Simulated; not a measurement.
# Phonons of CdS

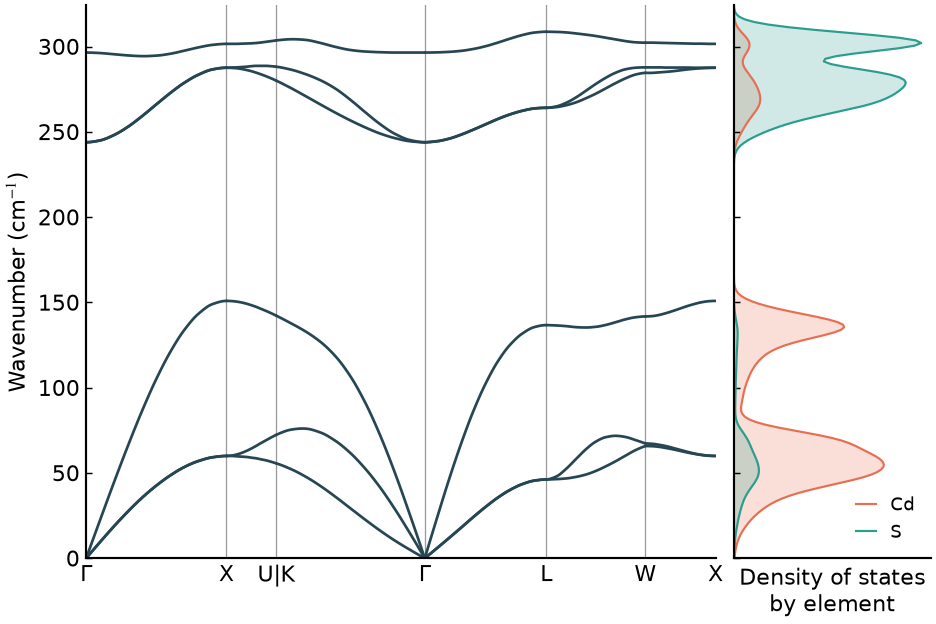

Hawleyite (CdS) in the cubic space group F4̄3m; a = 5.757 Å. The plot shows phonons computed with LDA by linear response on a 3 × 3 × 3 mesh of wavevectors (a plane-wave cutoff of 420 eV and 9 × 9 × 9 k-points), at the computed lattice constants. The density of states is smoothed a little.

Six branches are drawn, three for each of the two atoms of the primitive cell. Between 151 and 244 cm⁻¹ there are no modes; this gap parts the acoustic from the optical branches. Under the gap Cd carries about 90 % of the kinetic energy, over it S carries about 90 %. Half of the modes lie below 151 cm⁻¹. The slopes of the acoustic branches next to Γ give speeds of sound towards X of 1.7 km/s for the two transverse waves and 3.9 km/s for the longitudinal one. Along Γ–X, for example, the two lowest branches coincide: they are the transverse acoustic pair, which reaches 60.0 cm⁻¹ at X. With these modes the heat capacity at 300 K is 92 % of the Dulong–Petit value. The LO–TO splitting is included. It puts the highest mode at Γ, approached from X, at 296 cm⁻¹; without it all modes there would lie at 244 cm⁻¹ or below.

Measured cost: 79 s on 4 threads of Arm Neoverse V1, shared host (DFPT phonons, LDA, CdS, 2 atoms, k-mesh 9×9×9, cutoff 420 eV, q-mesh 3×3×3).
